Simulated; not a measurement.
# FeB3Pt: from a guess to a relaxed structure

Where does this trial cell of FeB3Pt go when cell and atoms are let free?

Computed with an electronic-structure code (DFT PBE, scalar-relativistic, plane waves, PAW, unless a step's input says otherwise).

**1. The system as given**

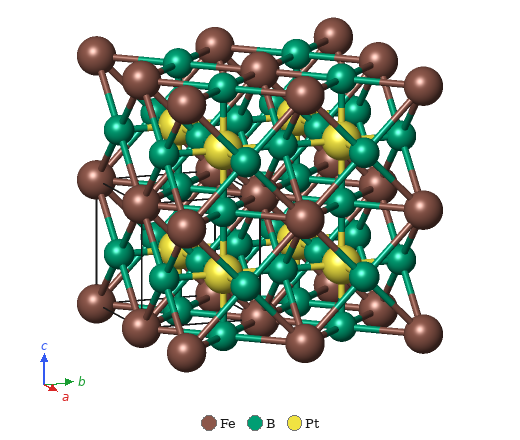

Start, viewed slightly off an axis; iron brown, boron teal, platinum yellow. 2×2×2 cells are drawn. Atoms on the faces are drawn again on the opposite ones.

Coordinates:

```xyz
5
Lattice="3.6293 0.0000 0.0000 0.0000 3.6293 0.0000 0.0000 0.0000 3.6293" Properties=species:S:1:pos:R:3 pbc="T T T"
Fe    0.0000    0.0000    0.0000
B     0.0000    1.8146    1.8146
B     1.8146    1.8146    0.0000
B     1.8146    0.0000    1.8146
Pt    1.8146    1.8146    1.8146
```

The cell is invented: species swapped into a database cell of CeBRh3 (Pm-3m, No. 221), with Fe on the Ce sites, Pt on the B sites and B on the Rh sites. The dimensions are guesses.

**2. The guess as it stands, on a coarse mesh**

File input.yaml:

```yaml
crystal:
  lattice:
    - [3.62929588, 0.0, 0.0]
    - [0.0, 3.62929588, 0.0]
    - [0.0, 0.0, 3.62929588]
  atoms:
    - { symbol: Fe, position: [0.0, 0.0, 0.0], spin: 4.0 }
    - { symbol: B, position: [0.0, 0.5, 0.5] }
    - { symbol: B, position: [0.5, 0.5, 0.0] }
    - { symbol: B, position: [0.5, 0.0, 0.5] }
    - { symbol: Pt, position: [0.5, 0.5, 0.5] }
basis:
  ecutwfc: 420
kpoints:
  mp_grid: { grid: [6, 6, 6] }
hamiltonian:
  xc: pbe
scf:
  occupations: { method: gaussian, width: 0.1 }
  lower_state_search: "off"
output:
  forces: true
  stress: true
  eigenvalues: true
  populations: true
magnetization:
  spin_polarized: true
```

Launch:

```sh
dft run input.yaml --threads 1 --pin off --max-ram 2560MiB --backend cpu --events-out ev --progress --plain --runs-dir out
```

Standard output, cut to the lines that bear on the results:

```text
Warning: RAYON_NUM_THREADS=1 ignored (pool sized by the plan → 1); use --threads N
[...]
Pseudopotentials: kind: paw
Pseudopotential: Fe, paw, valence charge 16, recommended cutoff 420 eV (normal), Fe.paw
Pseudopotential: B, paw, valence charge 3, recommended cutoff 420 eV (normal), B.paw
Pseudopotential: Pt, paw, valence charge 18, recommended cutoff 420 eV (normal), Pt.paw
Functional definition: PBE
[...]
Crystal: 5 atoms, lattice volume = 47.804 Å³
Basis set: ecut = 420 eV, 925 PW (Γ), exchange–correlation on 50×50×50 points (8 copies of the dense FFT grid, shifted against one another)
Bands: 29, of which v1, the nominal top of the filled ones, is band 22 counted from 1 (21 counted from 0)
Symmetry: 48 space group operations
Space group: Pm-3m (ITA 221), of the structure as read, at distance tolerance 3.6e-5 Å
Magnetic group: BNS 221.92 (UNI 1594), of the structure as read, at distance tolerance 3.6e-5 Å
k-points: 20 of 216
[...]
Starting moments: Σ|m| = 4 μB on 1 of 5 sites
[...]
SCF iter   1: F=—  HF=-17461.305164 eV  |F-HF|=—  |Δ(HF+E_count)|=         —  Δρ=1.92e-1 (↑8.28e-2 ↓1.92e-1)  dr2=2.26e1  dr2_m=4.92e0  M=1.376 μB ∫|m|=2.215 μB  β_m=0.30  ethr=3.10e-3  ⟨swp⟩=5.8  Hψ=4431  notcnv=0
[...]
spin=Collinear: Kerker preconditioning applied to the charge; magnetization (m = ρ↑ − ρ↓) channel mixes plain (no charge-response kernel on spin).
[...]
SCF converged after 16 iterations
Magnetization: 1.6910 μB (22.3455 up, 20.6545 down)
Absolute magnetization: 2.6064 μB (∫|ρ↑−ρ↓|, with the PAW one-centre terms)
Spin contamination: 0.3440 ħ² per cell (⟨S²⟩ above its minimum at these occupations)
Per-site moments (μB) at R_I (Å): [(2.0448549301059376, 1.0585986376681644), (-0.037094752939056244, 0.74854227525), (-0.03709475293905617, 0.74854227525), (-0.037094752939056216, 0.74854227525), (-0.07181574281826048, 0.74854227525)]
Free energy (F): -17459.286025 eV
[...]
E sigma→0 (E₀):  -17459.276021 eV
Entropy (-TS):   -0.020008 eV (-4.002 meV/atom)
Fermi energy:    18.072687 eV
[...]
--- Forces (eV/Å), atoms counted from 1 ---
  atom   1  Fe    -0.00000000     0.00000000    -0.00000000
  atom   2  B      0.00000000    -0.00000000     0.00000000
  atom   3  B     -0.00000000    -0.00000000     0.00000000
  atom   4  B      0.00000000     0.00000000     0.00000000
  atom   5  Pt     0.00000000    -0.00000000     0.00000000
[...]
--- Stress (GPa, compression-positive) ---
       97.016735       0.000000       0.000000
        0.000000      97.016735       0.000000
        0.000000       0.000000      97.016735
  P = ⅓ Tr σ = 97.0167 GPa (970.167 kbar)
--- Band table (eV; the first three rows and the last of 40) ---
[...]
--- Löwdin populations: 5 sites ---
  site symbol       q [e]    m [muB]
     0     Fe     15.3796     2.1159
     1      B      3.5277    -0.1144
     2      B      3.5277    -0.1144
     3      B      3.5277    -0.1144
     4     Pt     16.8570    -0.0690
  spilling = 0.004193 (of n_electrons = 43.000000)
```

It took 2.9 s on 1 thread of Intel Xeon 6975P-C (Granite Rapids), shared host; peak memory 0.37 GiB.

Site by site:

```csv
atom,moment in the atom's sphere (μB),Löwdin electrons
Fe1,2.04,15.38
B2,-0.04,3.53
B3,-0.04,3.53
B4,-0.04,3.53
Pt5,-0.07,16.86
```

The Löwdin counts miss 0.18 of the 43 electrons, which the atomic orbitals do not span, so they are no charges.

From the probe: pressure 97.0 GPa, largest force 0.00 eV/Å, gap on this mesh none (metal). A guess like this is first relaxed loosely on the coarse mesh.

**3. A loose first relaxation**

input.yaml, as its differences from that of step 2:

```diff
@@ -27 +27,6 @@
   spin_polarized: true
+relax:
+  adjacent_minimum: "off"
+  f_tol: 0.04
+  max_steps: 70
+  cell: { stress_tol: 0.4 }
```

Launch:

```sh
dft run input.yaml --threads 1 --pin off --max-ram 2560MiB --backend cpu --events-out ev --progress --plain --runs-dir out
```

Standard output:

```text
Warning: RAYON_NUM_THREADS=1 ignored (pool sized by the plan → 1); use --threads N
Engine: dft, x86_64-unknown-linux-gnu
[... 5 set-up lines as earlier in the session ...]
  parameter kappa = 0.804
  parameter beta = 0.06672455060314922
  exchange = pbe_x(kappa = kappa, mu = beta*pi^2/3)
  correlation = pbe_c(beta = beta)
Crystal: 5 atoms, lattice volume = 47.804 Å³
Basis set: ecut = 420 eV, 925 PW (Γ), exchange–correlation on 50×50×50 points (8 copies of the dense FFT grid, shifted against one another)
Bands: 29, of which v1, the nominal top of the filled ones, is band 22 counted from 1 (21 counted from 0)
[... 2 set-up lines as earlier in the session ...]
Magnetic group: BNS 221.92 (UNI 1594), of the structure as read, at distance tolerance 3.6e-5 Å
k-points: 20 of 216
Non-local potential: Fe, projectors of the file, l = 0: 3, l = 1: 2, l = 2: 3, l = 3: 1
Non-local potential: B, projectors of the file, l = 0: 2, l = 1: 2, l = 2: 1
Non-local potential: Pt, projectors of the file, l = 0: 3, l = 1: 2, l = 2: 2, l = 3: 1
PAW form: soft (Blöchl's): semilocal exchange-correlation on the pseudo side does not see the compensation charge
PAW one-centre angular grid: Fe, 590 points (default); XC on 64 Gauss nodes
PAW one-centre angular grid: B, 110 points (default); XC on 64 Gauss nodes
PAW one-centre angular grid: Pt, 590 points (default); XC on 64 Gauss nodes
Initial density: superposition of atomic densities (chi_scale 0.1, normalization cell)
Starting moments: Σ|m| = 4 μB on 1 of 5 sites
Initial wavefunctions: pseudopotential atomic-orbital guess
Functional: x = pbe(κ = 0.804, μ = 0.2195149727645171), c = pbe(β = 0.06672455060314922)
SCF iter   1: F=—  HF=-17461.305164 eV  |F-HF|=—  |Δ(HF+E_count)|=         —  Δρ=1.92e-1 (↑8.28e-2 ↓1.92e-1)  dr2=2.26e1  dr2_m=4.92e0  M=1.376 μB ∫|m|=2.215 μB  β_m=0.30  ethr=3.10e-3  ⟨swp⟩=5.8  Hψ=4431  notcnv=0
preconditioner: auto → Kerker (q_TF=auto, 2.681 Å⁻¹)  [metal: Δε(μ)=0.002 eV  Ē_g=8.666 eV  σ=0.100 eV  W_gap=0.01  n_scr=18 (ndim 8)  ℏωp=27.9 eV  f_vac=0.000  D(μ)=3.62/eV (n_scr^D=32)]
spin=Collinear: Kerker preconditioning applied to the charge; magnetization (m = ρ↑ − ρ↓) channel mixes plain (no charge-response kernel on spin).
SCF iter   2: F=—  HF=-17460.821407 eV  |F-HF|=—  |Δ(HF+E_count)|=   4.84e-1  Δρ=1.28e-1 (↑1.28e-1 ↓9.35e-2)  dr2=2.29e1  dr2_m=1.85e-1  M=3.334 μB ∫|m|=4.030 μB  β_m=0.30  ethr=3.10e-3  ⟨swp⟩=3.0  Hψ=2700  notcnv=0  defer=50
SCF iter   3: F=—  HF=-17459.061030 eV  |F-HF|=—  |Δ(HF+E_count)|=    1.76e0  Δρ=7.82e-2 (↑5.53e-2 ↓7.82e-2)  dr2=1.32e0  dr2_m=1.61e0  M=2.191 μB ∫|m|=3.104 μB  β_m=0.30  ethr=3.10e-3  ⟨swp⟩=2.6  Hψ=2454  notcnv=0  defer=44
SCF iter   4: F=—  HF=-17458.891903 eV  |F-HF|=—  |Δ(HF+E_count)|=   1.69e-1  Δρ=5.81e-2 (↑5.10e-2 ↓5.81e-2)  dr2=1.11e-1  dr2_m=1.25e0  M=2.274 μB ∫|m|=3.285 μB  β_m=0.30  ethr=3.07e-3  ⟨swp⟩=2.0  Hψ=1786  notcnv=0  defer=60
SCF iter   5: F=—  HF=-17459.056648 eV  |F-HF|=—  |Δ(HF+E_count)|=   1.65e-1  Δρ=4.50e-2 (↑4.50e-2 ↓3.21e-2)  dr2=1.51e-1  dr2_m=6.38e-1  M=2.284 μB ∫|m|=3.294 μB  β_m=0.30  ethr=2.57e-4  ⟨swp⟩=2.0  Hψ=1969  notcnv=0  defer=60
Mixer restart at iter 5: flushing history
spin-set hold released at iteration 5 (the charge has settled, or the pull on large starting moments outlasts its swing): the magnetisation degrees of freedom join the quasi-Newton model from the next iteration; the mixer history was flushed
SCF iter   6: F=—  HF=-17459.143207 eV  |F-HF|=—  |Δ(HF+E_count)|=   8.66e-2  Δρ=5.87e-2 (↑2.88e-2 ↓5.87e-2)  dr2=5.46e-1  dr2_m=8.27e-1  M=2.024 μB ∫|m|=2.952 μB  β_m=0.65  ethr=2.57e-4  ⟨swp⟩=2.2  Hψ=1779  notcnv=0  defer=58
SCF iter   7: F=—  HF=-17459.310821 eV  |F-HF|=—  |Δ(HF+E_count)|=   1.68e-1  Δρ=3.65e-2 (↑3.65e-2 ↓2.03e-2)  dr2=1.45e0  dr2_m=3.33e-2  M=2.220 μB ∫|m|=3.257 μB  β_m=0.39  ethr=2.57e-4  ⟨swp⟩=2.3  Hψ=2248  notcnv=0  defer=56
SCF iter   8: F=—  HF=-17459.275003 eV  |F-HF|=—  |Δ(HF+E_count)|=   3.58e-2  Δρ=1.53e-2 (↑8.45e-3 ↓1.53e-2)  dr2=4.96e-2  dr2_m=6.00e-2  M=1.755 μB ∫|m|=2.744 μB  β_m=0.57  ethr=2.57e-4  ⟨swp⟩=2.1  Hψ=2032  notcnv=0  defer=54
SCF iter   9: F=—  HF=-17459.284761 eV  |F-HF|=—  |Δ(HF+E_count)|=   9.76e-3  Δρ=2.93e-3 (↑2.93e-3 ↓2.11e-3)  dr2=8.12e-3  dr2_m=3.66e-4  M=1.708 μB ∫|m|=2.676 μB  β_m=0.79  ethr=1.15e-4  ⟨swp⟩=1.6  Hψ=1426  notcnv=0  defer=53
SCF iter  10: F=—  HF=-17459.285851 eV  |F-HF|=—  |Δ(HF+E_count)|=   1.09e-3  Δρ=1.73e-3 (↑1.22e-3 ↓1.73e-3)  dr2=3.26e-3  dr2_m=1.10e-4  M=1.696 μB ∫|m|=2.634 μB  β_m=0.89  ethr=1.89e-5  ⟨swp⟩=1.1  Hψ=1293  notcnv=0  defer=53
SCF iter  11: F=—  HF=-17459.286015 eV  |F-HF|=—  |Δ(HF+E_count)|=   1.64e-4  Δρ=9.97e-4 (↑2.73e-4 ↓9.97e-4)  dr2=8.14e-4  dr2_m=6.58e-5  M=1.683 μB ∫|m|=2.597 μB  β_m=0.95  ethr=7.57e-6  ⟨swp⟩=1.5  Hψ=1152  notcnv=0  defer=53
SCF iter  12: F=—  HF=-17459.286020 eV  |F-HF|=—  |Δ(HF+E_count)|=   4.86e-6  Δρ=5.01e-4 (↑1.24e-4 ↓5.01e-4)  dr2=1.89e-4  dr2_m=1.74e-5  M=1.687 μB ∫|m|=2.597 μB  β_m=0.82  ethr=1.89e-6  ⟨swp⟩=1.0  Hψ=1115  notcnv=0  defer=53
SCF iter  13: F=—  HF=-17459.286017 eV  |F-HF|=—  |Δ(HF+E_count)|=   2.54e-6  Δρ=1.34e-4 (↑7.25e-5 ↓1.34e-4)  dr2=1.97e-5  dr2_m=8.07e-7  M=1.692 μB ∫|m|=2.599 μB  β_m=0.91  ethr=4.40e-7  ⟨swp⟩=1.4  Hψ=1128  notcnv=0  defer=53
SCF iter  14: F=—  HF=-17459.286025 eV  |F-HF|=—  |Δ(HF+E_count)|=   8.34e-6  Δρ=4.61e-5 (↑1.58e-5 ↓4.61e-5)  dr2=2.07e-6  dr2_m=1.26e-7  M=1.691 μB ∫|m|=2.598 μB  β_m=0.96  ethr=4.58e-8  ⟨swp⟩=1.2  Hψ=1116  notcnv=0  defer=53
SCF iter  15: F=—  HF=-17459.286025 eV  |F-HF|=—  |Δ(HF+E_count)|=   5.02e-8  Δρ=1.08e-5 (↑3.92e-6 ↓1.08e-5)  dr2=1.24e-7  dr2_m=5.76e-9  M=1.691 μB ∫|m|=2.597 μB  β_m=0.87  ethr=4.82e-9  ⟨swp⟩=1.1  Hψ=1109  notcnv=0  defer=53
SCF iter  16: F=-17459.286025 eV  HF=-17459.286025 eV  |F-HF|=5.22e-9  |Δ(HF+E_count)|=   3.39e-9  Δρ=2.41e-6 (↑7.60e-7 ↓2.41e-6)  dr2=5.60e-9  dr2_m=3.36e-10  M=1.691 μB ∫|m|=2.597 μB  ethr=2.33e-10  ⟨swp⟩=7.8  Hψ=3512  notcnv=0
SCF 1 converged in 16 iterations: F = -17459.286025 eV  dr2 = 5.60e-9
relax step   1: F+E_penalty+E_count = -17459.28602529 eV  Δ(F+E_penalty+E_count) = +0.000e0 eV  max|allowed force component| = 3.676e-29 eV/Å  Δτ_max = 0.0000 Å  P = +97.017 GPa  Ω = 47.804 Å³  (16 SCF iters, dr2 threshold 1.00e-7 eV, accepted)
[... from here on, the SCF cycles and remarks between the steps are left out ...]
relax step   2: F+E_penalty+E_count = -17462.41650389 eV  Δ(F+E_penalty+E_count) = -3.130e0 eV  max|allowed force component| = 6.763e-29 eV/Å  Δτ_max = 0.0000 Å  P = +44.602 GPa  Ω = 55.142 Å³  energy of the carried Pulay correction = -8.861e-3 eV  (13 SCF iters, dr2 threshold 5.00e-7 eV, accepted)
relax step   3: F+E_penalty+E_count = -17463.74993450 eV  Δ(F+E_penalty+E_count) = -1.333e0 eV  max|allowed force component| = 1.190e-29 eV/Å  Δτ_max = 0.0000 Å  P = +11.229 GPa  Ω = 63.388 Å³  energy of the carried Pulay correction = -1.744e-2 eV  (14 SCF iters, dr2 threshold 5.00e-7 eV, accepted)
relax step   4: F+E_penalty+E_count = -17463.88327236 eV  Δ(F+E_penalty+E_count) = -1.333e-1 eV  max|allowed force component| = 2.386e-29 eV/Å  Δτ_max = 0.0000 Å  P = -1.302 GPa  Ω = 68.035 Å³  energy of the carried Pulay correction = -2.174e-2 eV  (11 SCF iters, dr2 threshold 5.00e-7 eV, accepted)
relax step   5: F+E_penalty+E_count = -17463.88592957 eV  Δ(F+E_penalty+E_count) = -2.657e-3 eV  max|allowed force component| = 1.001e-29 eV/Å  Δτ_max = 0.0000 Å  P = +0.060 GPa  Ω = 67.481 Å³  energy of the carried Pulay correction = -2.125e-2 eV  (6 SCF iters, dr2 threshold 5.00e-7 eV, accepted)
relax step   6: F+E_penalty+E_count = -17464.01704484 eV  Δ(F+E_penalty+E_count) = -1.311e-1 eV  max|allowed force component| = 2.016e-29 eV/Å  Δτ_max = 0.0000 Å  P = +3.080 GPa  Ω = 67.481 Å³  stress off target by 3.08e0 GPa  SCF on the basis re-selected at this cell (its energy is not comparable with the rows above)  (10 SCF iters)
relax step   7: F+E_penalty+E_count = -17464.02999693 eV  Δ(F+E_penalty+E_count) = -1.295e-2 eV  max|allowed force component| = 1.691e-29 eV/Å  Δτ_max = 0.0000 Å  P = +0.577 GPa  Ω = 68.732 Å³  energy of the carried Pulay correction = -1.191e-3 eV  (8 SCF iters, dr2 threshold 5.00e-7 eV, accepted)
relax step   8: F+E_penalty+E_count = -17464.03024753 eV  Δ(F+E_penalty+E_count) = -2.506e-4 eV  max|allowed force component| = 8.980e-30 eV/Å  Δτ_max = 0.0000 Å  P = +0.037 GPa  Ω = 69.017 Å³  energy of the carried Pulay correction = -1.484e-3 eV  (5 SCF iters, dr2 threshold 5.00e-7 eV, accepted)
relax step   9: F+E_penalty+E_count = -17464.03167666 eV  Δ(F+E_penalty+E_count) = -1.429e-3 eV  max|allowed force component| = 1.882e-29 eV/Å  Δτ_max = 0.0000 Å  P = +0.025 GPa  Ω = 69.017 Å³  stress off target by 2.50e-2 GPa  SCF on the basis re-selected at this cell (its energy is not comparable with the rows above)  (6 SCF iters)
basis re-selected at this cell: Δ(F+E_penalty+E_count) = -1.429e-3 eV, ΔP = -0.012 GPa vs the last step (what re-selecting the basis moved, of the pressure what is left beyond the Pulay correction that the steps carried, after the strain that the cell walked since its last selection, with what the two solves' SCF thresholds leave and, on support functions, any second-order correction that the steps lacked; it is no measure of the basis error at this ecutwfc). This SCF's stress stands 2.50e-2 GPa from its target on what of the cell is left free (relax.cell.stress_tol is 4.00e-1 GPa) and its largest allowed force component is 1.88e-29 eV/Å (relax.f_tol is 4.00e-2 eV/Å): within both
SCF converged after 6 iterations
Magnetization: 2.8193 μB (22.9096 up, 20.0904 down)
Absolute magnetization: 3.6283 μB (∫|ρ↑−ρ↓|, with the PAW one-centre terms)
Spin contamination: 0.3399 ħ² per cell (⟨S²⟩ above its minimum at these occupations)
Per-site moments (μB) at R_I (Å): [(3.0805653521639145, 1.1964473046325887), (-0.02626529759586391, 0.8460160024380705), (-0.026265297595864316, 0.8460160024380705), (-0.026265297595863525, 0.8460160024380705), (-0.06522925352982888, 0.8460160024380705)]
Free energy (F): -17464.031677 eV
Harris-Foulkes:  -17464.031677 eV  (|F-HF|=4.95e-10)
Internal energy: -17464.016309 eV  (E = F + TS)
E sigma→0 (E₀):  -17464.023993 eV
Entropy (-TS):   -0.015368 eV (-3.074 meV/atom)
Fermi energy:    11.297357 eV
--- Per-component energies (eV) ---
  E_band       = -675.634061
  E_kinetic    = 1103.812469
  E_local      = -5452.156991  (includes V_loc(G=0)·N_el)
  E_nonlocal   = 465.576899
  E_hartree    = 2184.166602
  E_xc         = -466.000711
  E_vxc        = -555.627076  (∫ρ·V_xc dr)
  E_paw        = -11061.453790  (= ΣΔE_a)
  E_vpaw       = -605.574991  (= ΣTr[D̂ρ^β])
  E_aug_tail   = 0.001035  (compensation charges beyond the density's cutoff)
  E_ewald      = -4237.961822
  E_smearing   = -0.015368  (= −TS)
  E_closure    = -0.000000  (closes the sum)
  Σ components = -17464.031677   (vs F -17464.031677, Δ=0.00e0)
--- Forces (eV/Å), atoms counted from 1 ---
  atom   1  Fe     0.00000000     0.00000000    -0.00000000
  atom   2  B      0.00000000     0.00000000     0.00000000
  atom   3  B      0.00000000     0.00000000     0.00000000
  atom   4  B     -0.00000000     0.00000000     0.00000000
  atom   5  Pt    -0.00000000     0.00000000     0.00000000
  max |Σ_I F_I| component: 2.16e-29 eV/Å
--- Stress (GPa, compression-positive) ---
        0.024962      -0.000000      -0.000000
       -0.000000       0.024962       0.000000
        0.000000       0.000000       0.024962
  P = ⅓ Tr σ = 0.0250 GPa (0.250 kbar)
--- Band table (eV; the first three rows and the last of 40) ---
  k-point 0 ↑: bands = ["-89.4420", "-77.6569", "-43.7277", "-43.7277", "-43.7277", "-43.6688", "-43.6688", "-43.6688", "-0.4495", "2.4143", "2.4143", "6.1514", "6.1514", "6.1514", "7.8650", "7.8650", "7.8650", "8.3811", "8.3811", "8.3811", "8.6648", "8.6648", "11.9163", "12.8199", "12.8199", "12.8199", "13.3383", "13.3383", "13.6632"]
[... 3 lines left out ...]
--- Relaxed structure (7 steps of the walk, 7 accepted, 2 SCFs on fresh bases) ---
  F+E_penalty+E_count = -17464.03167666 eV   max|allowed force component| = 1.882e-29 eV/Å   (the final SCF, on the basis selected at the relaxed cell)
  cell:  # Å, volume = 69.0166 Å³
    - [4.101895769396705, 4.895573486240575e-33, 2.5839560087195413e-33]
    - [3.3548295307307864e-33, 4.101895769396705, 2.5679065925163143e-34]
    - [3.611118645726067e-33, 2.5679065925163143e-34, 4.101895769396705]
  atoms:
    - { symbol: Fe, position: [-2.0038023786738188e-35, 1.1449312211961238e-35, -2.5703947753188124e-36] }
    - { symbol: B, position: [8.153402782070329e-36, 0.5, 0.5] }
    - { symbol: B, position: [0.5, 0.5, 1.2990167144126172e-36] }
    - { symbol: B, position: [0.5, 1.7757834872144516e-36, 0.5] }
    - { symbol: Pt, position: [0.5, 0.5, 0.5] }
--- Löwdin populations: 5 sites ---
  site symbol       q [e]    m [muB]
     0     Fe     15.2341     3.1818
     1      B      3.5408    -0.0983
     2      B      3.5408    -0.0983
     3      B      3.5408    -0.0983
     4     Pt     16.9795    -0.0555
  spilling = 0.003815 (of n_electrons = 43.000000)
```

Run time: 24 s. Hardware: 1 thread of Intel Xeon 6975P-C (Granite Rapids), shared host; peak memory 0.42 GiB.

Relaxation path:

```
step  E - E(step 1) (eV/cell)  largest force component (eV/Å)  pressure (GPa)  volume (Å³)
   1                   0.0000                          0.0000           97.02        47.80
   2                  -3.1305                          0.0000           44.60        55.14
   3                  -4.4639                          0.0000           11.23        63.39
   4                  -4.5972                          0.0000           -1.30        68.04
   5                  -4.5999                          0.0000            0.06        67.48
   6                  -4.7310                          0.0000            3.08        67.48
   7                  -4.7440                          0.0000            0.58        68.73
   8                  -4.7442                          0.0000            0.04        69.02
   9                  -4.7457                          0.0000            0.02        69.02
```

Step 1 is the start. Steps 6, 9 each repeat the geometry before them on a plane-wave basis chosen anew, so the energy can jump there without any move.

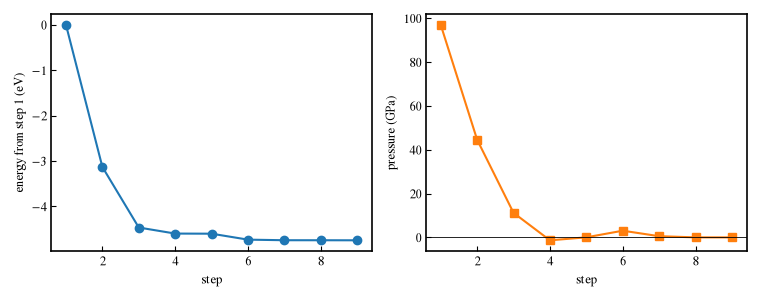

Energy and pressure along the relaxation.

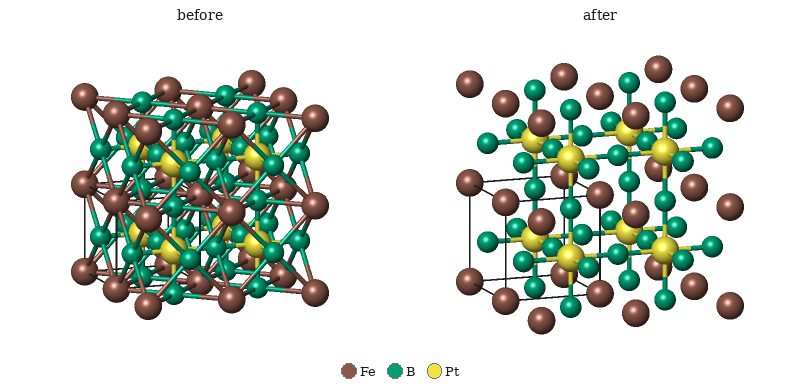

The structure before (left) and after (right) the relaxation, drawn at the same scale.

|  | before | after | change |
| --- | --- | --- | --- |
| a (Å) | 3.629 | 4.102 | +13.0 % |
| b (Å) | 3.629 | 4.102 | +13.0 % |
| c (Å) | 3.629 | 4.102 | +13.0 % |
| volume (Å³/atom) | 9.56 | 13.80 | +44.4 % |
| shortest distance (Å) | 1.815 | 2.051 | +13.0 % |
| space group (0.01 Å) | Pm-3m | Pm-3m | same |

Forces and stress were held to the start's 48 operations: a distortion of lower symmetry was not tested.

Site by site:

```csv
atom,moment in the atom's sphere (μB),Löwdin electrons
Fe1,3.08,15.23
B2,-0.03,3.54
B3,-0.03,3.54
B4,-0.03,3.54
Pt5,-0.07,16.98
```

The Löwdin counts miss 0.16 of the 43 electrons, which the atomic orbitals do not span, so they are no charges.

(Part 1 of 2 ends here.)
